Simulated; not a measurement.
# Energy of V along an even scaling of the cell

System: V (2 atoms in the cell).
Method: Kohn-Sham DFT of a periodic cell, PBEsol, built-in PAW, spin-polarised.

The 7 runs differ only in the geometry, by an even scaling of the cell at fixed fractional positions. The structure derives from a Materials Project entry.

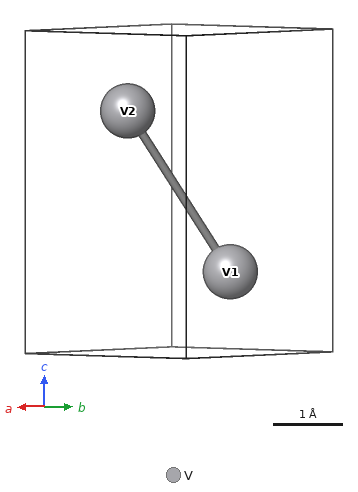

Figure 1. The structure of run 4 (ball-and-stick view of the cell of the calculation, seen at an oblique angle; atoms are numbered from 1 in the order of the input).

## Input of run 4
```yaml
crystal:
  lattice:
    - [2.6042941027, 0.0, 0.0]
    - [-1.3021470513, 2.2553848518, 0.0]
    - [0.0, 0.0, 4.723336]
  atoms:
    - { symbol: V, position: [0.3333333333, 0.6666666667, 0.25], spin: 2.0 }
    - { symbol: V, position: [0.6666666667, 0.3333333333, 0.75], spin: 2.0 }
hamiltonian:
  xc: pbesol
  pseudopotentials: { kind: paw }
magnetization:
  spin_polarized: true
kpoints:
  mp_grid: { grid: [12, 12, 6] }
scf:
  occupations: { method: fermi_dirac, width: 0.05 }
output:
  forces: true
  stress: true
  eigenvalues: true
```

Command:
```bash
dft run input.yaml --threads 2 --pin off --max-ram 5632MiB --backend cpu --events-out ev --progress --plain --runs-dir out
```

Run 5 differs from it as follows:
```diff
-    - [2.6042941027, 0.0, 0.0]
-    - [-1.3021470513, 2.2553848518, 0.0]
-    - [0.0, 0.0, 4.723336]
+    - [2.6215415862, 0.0, 0.0]
+    - [-1.310770793, 2.2703216106, 0.0]
+    - [0.0, 0.0, 4.7546172825]
```

## Results, with one run withheld

| run | volume per atom (Å³) | free energy per atom, from the lowest run given (meV) | pressure (GPa) |
| --- | --- | --- | --- |
| 1 | 13.039 | 3.24 | 3.96 |
| 2 | 13.317 | 0.00 | −0.15 |
| 3 | 13.594 | 3.53 | −3.86 |
| 4 | 13.872 | 13.17 | −7.21 |
| 5 | 14.149 | ? | ? |
| 6 | 14.427 | 48.46 | −12.96 |
| 7 | 14.704 | 73.08 | −15.42 |

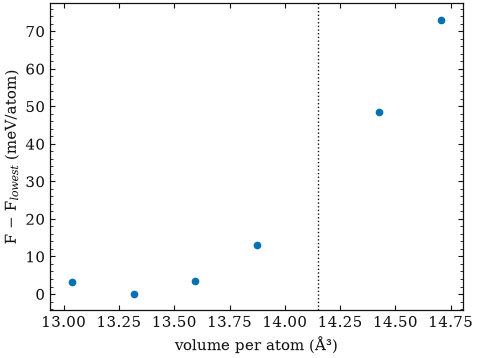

Figure 2. Free energy per atom of the runs given; the dotted line marks run 5.

Estimate the energy of run 5 from the others.

A cubic polynomial in V^(−2/3) (the Birch–Murnaghan form), fitted to the 6 runs given, misses them by at most 0.01 meV per atom. With x = V^(−2/3) − 0.17377 Å⁻², it reads F = 10.318 − 4782.4 x + 5.5531e+05 x² − 2.4961e+05 x³ (meV per atom). At run 5 it gives 28.29 meV per atom, and the run itself gives 28.33. The slope of the fit gives a pressure −dF/dV of −10.23 GPa there, and the run prints −10.24 GPa. The fit has its minimum at 13.306 Å³ per atom, where V d²F/dV² gives 187 GPa. Cell shape and fractional positions are held, so this is the stiffness under even scaling; the relaxed bulk modulus wasn't computed.

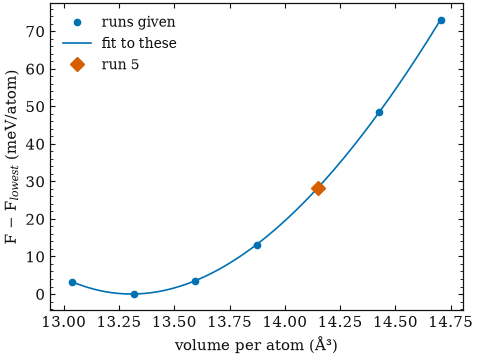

Figure 3. The fit and the withheld run.

## Output, shortened to warnings, some set-up lines, iterations and results (run 5)
```
WARN: the starting moments were not kept: the SCF closed with an absolute magnetisation of 5.0e-6 μB, where they sum to 4 μB in size (2 sites). That is at most 0.1 of that sum. Measured as dr2_m measures the in/out step, that magnetisation stands 5.9e-12 eV from none, at or under the dr2_threshold of 1.0e-7 eV: it is no larger than a step whose dr2_m would equal this threshold. The system may …
Basis set: ecut = 420 eV, 561 PW (Γ), exchange–correlation on 36×36×64 points (8 copies of the dense FFT grid, shifted against one another)
Symmetry: 24 space group operations
k-points: 76 of 864
Initial density: superposition of atomic densities (chi_scale 0.1, normalization cell)
[...]
SCF iter   1: F=—  HF=-5771.656313 eV  |F-HF|=—  |Δ(HF+E_count)|=         —  Δρ=1.54e-1 (↑1.54e-1 ↓7.54e-2)  dr2=2.29e0  dr2_m=3.21e0  M=1.043 μB ∫|m|=1.044 μB  β_m=0.30  …
SCF iter   2: F=—  HF=-5770.180943 eV  |F-HF|=—  |Δ(HF+E_count)|=    1.48e0  Δρ=1.02e-1 (↑1.02e-1 ↓6.30e-2)  dr2=6.84e-1  dr2_m=1.69e0  M=0.945 μB ∫|m|=0.946 μB  β_m=0.61  …
SCF iter   3: F=—  HF=-5770.013281 eV  |F-HF|=—  |Δ(HF+E_count)|=   1.68e-1  Δρ=3.19e-2 (↑3.19e-2 ↓1.58e-2)  dr2=9.17e-2  dr2_m=1.40e-1  M=0.393 μB ∫|m|=0.394 μB  β_m=0.63  …
SCF iter   4: F=—  HF=-5770.007135 eV  |F-HF|=—  |Δ(HF+E_count)|=   6.15e-3  Δρ=5.83e-3 (↑3.29e-3 ↓5.83e-3)  dr2=3.48e-3  dr2_m=4.77e-3  M=0.109 μB ∫|m|=0.109 μB  β_m=0.82  …
SCF iter   5: F=—  HF=-5770.002087 eV  |F-HF|=—  |Δ(HF+E_count)|=   5.05e-3  Δρ=4.33e-3 (↑1.40e-3 ↓4.33e-3)  dr2=3.13e-3  dr2_m=1.80e-3  M=-0.017 μB ∫|m|=0.018 μB  β_m=0.71  …
SCF iter   6: F=—  HF=-5770.003764 eV  |F-HF|=—  |Δ(HF+E_count)|=   1.68e-3  Δρ=1.38e-3 (↑4.05e-4 ↓1.38e-3)  dr2=4.13e-4  dr2_m=1.50e-4  M=-0.001 μB ∫|m|=0.004 μB  β_m=0.86  …
SCF iter   7: F=—  HF=-5770.004011 eV  |F-HF|=—  |Δ(HF+E_count)|=   2.47e-4  Δρ=2.12e-4 (↑7.59e-5 ↓2.12e-4)  dr2=1.43e-5  dr2_m=2.52e-6  M=0.001 μB ∫|m|=0.001 μB  β_m=0.90  …
SCF iter   8: F=—  HF=-5770.004018 eV  |F-HF|=—  |Δ(HF+E_count)|=   6.92e-6  Δρ=1.47e-5 (↑1.47e-5 ↓8.01e-6)  dr2=4.93e-8  dr2_m=2.22e-8  M=0.000 μB ∫|m|=0.000 μB  β_m=0.86  …
SCF iter   9: F=—  HF=-5770.004018 eV  |F-HF|=—  |Δ(HF+E_count)|=   6.24e-8  Δρ=3.39e-6 (↑3.17e-6 ↓3.39e-6)  dr2=7.83e-11  dr2_m=2.76e-9  M=0.000 μB ∫|m|=0.000 μB  β_m=0.93  …
SCF iter  10: F=—  HF=-5770.004018 eV  |F-HF|=—  |Δ(HF+E_count)|=  4.99e-10  Δρ=4.48e-7 (↑3.69e-7 ↓4.48e-7)  dr2=2.72e-11  dr2_m=3.68e-11  M=-0.000 μB ∫|m|=0.000 μB  β_m=0.96 …
SCF iter  11: F=-5770.004018 eV  HF=-5770.004018 eV  |F-HF|=9.09e-13  |Δ(HF+E_count)|=  6.64e-11  Δρ=9.27e-8 (↑9.27e-8 ↓7.88e-8)  dr2=8.32e-13  dr2_m=1.71e-12  M=-0.000 μB …
SCF 1 converged in 11 iterations: F = -5770.004018 eV  dr2 = 8.32e-13
the search or the solves at the SCF's close seem to have found levels that the self-consistency loop had missed (the run counts 1). By its estimate they hold under 1e-12 electrons; where the run keeps them, the occupations were computed again with them
WARN: the starting moments were not kept: the SCF closed with an absolute magnetisation of 5.0e-6 μB, where they sum to 4 μB in size (2 sites). That is at most 0.1 of that sum. Measured as dr2_m measures the in/out step, that magnetisation stands 5.9e-12 eV from none, at or under the dr2_threshold …
SCF converged after 11 iterations
Magnetization: -0.0000 μB (13.0000 up, 13.0000 down)
Absolute magnetization: 0.0000 μB (∫|ρ↑−ρ↓|, with the PAW one-centre terms)
Spin contamination: 0.0000 ħ² per cell (⟨S²⟩ above its minimum at these occupations)
Per-site moments (μB) at R_I (Å): [(-1.964840303702608e-6, 1.0813859042773606), (-1.9648403036772113e-6, 1.0813859042773606)]
Free energy (F): -5770.004018 eV
Harris-Foulkes:  -5770.004018 eV  (|F-HF|=9.09e-13)
Internal energy: -5769.976960 eV  (E = F + TS)
E sigma→0 (E₀):  -5769.990489 eV
Entropy (-TS):   -0.027059 eV (-13.529 meV/atom)
Fermi energy:    15.807494 eV
--- Per-component energies (eV) ---
  E_band       = -312.728799
  E_kinetic    = 670.400603
[...]
```

Warnings of the run: some starting moments were not kept.

Time and hardware: 7 timed runs behind this (PBEsol single point; inputs of 2 atoms) needed 3.5 to 4 s of wall time each (median 3.9 s), on 2 threads of Arm Neoverse V2. The hosts were shared, so the times are rough. The program was a development build.
